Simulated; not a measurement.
# Relaxation around an O interstitial in TiO₂

An O interstitial in TiO₂, a crystal with space group Pbcn: charge state −2, in a supercell of 97 atoms. The atoms were relaxed with r²SCAN.

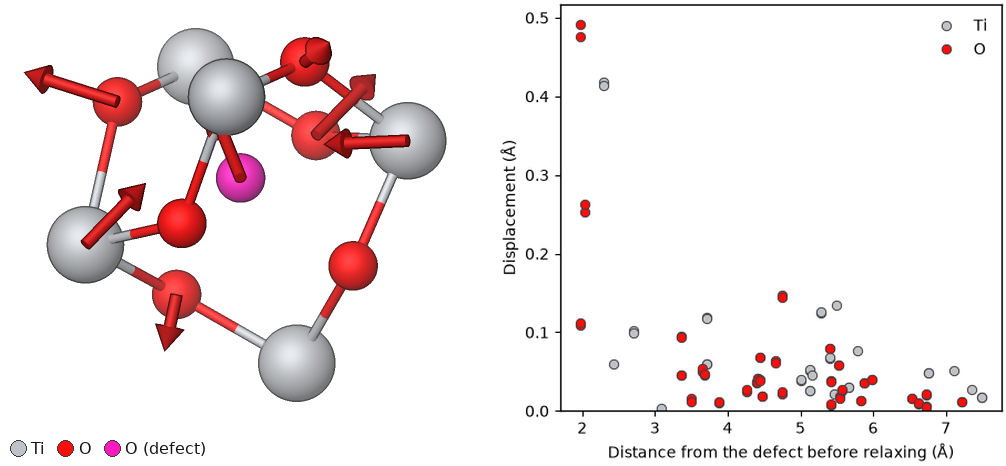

Left: the surroundings of the defect before relaxing, with arrows 3 times as long as the displacements. Right: how far each other atom moves.

The nearest neighbours of the O atom are six O. Their distance from it grows from 1.99 to 2.32 Å on average. Three Ti from farther out come as near as that, 1.88–2.02 Å away. O itself leaves the site's centre by 0.49 Å. The largest displacement of another atom is 0.49 Å; beyond 4.5 Å, half the shortest distance between a defect and its periodic image, no atom moves by more than 0.15 Å.

The run (relaxation of atoms, r2SCAN, Ti32O65, 97 atoms, charge -2, k-mesh 1×1×1, cutoff 500 eV) took 10 s on 1 × NVIDIA GB200 (shared by up to 2 runs) with 32 threads of Arm Neoverse V2, shared host.
